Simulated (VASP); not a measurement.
# The band structure of RbCl

RbCl in the cubic space group Fm3̄m; a = 6.579 Å. The bands below were computed with LDA in VASP (a plane-wave cutoff of 350 eV and 6 × 6 × 6 k-points). Dots are the computed points. Zero is the top of the valence band.

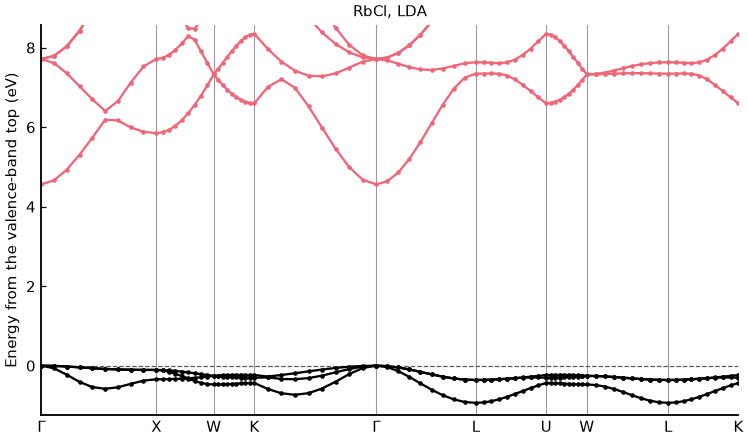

**Where on the path is the highest filled state?** At Γ.

**Where does the lowest empty state lie?** At Γ.

**Is the gap on this path direct, and how large is it?** Direct, 4.56 eV.

LDA as a rule gives too small a gap, so the measured one is probably larger.

Run time: 5.8 s on 4 MPI ranks of Intel Xeon 6975P-C (Granite Rapids), shared host (VASP, SCF and bands, LDA, RbCl, 2 atoms, k-mesh 6×6×6, cutoff 350 eV).
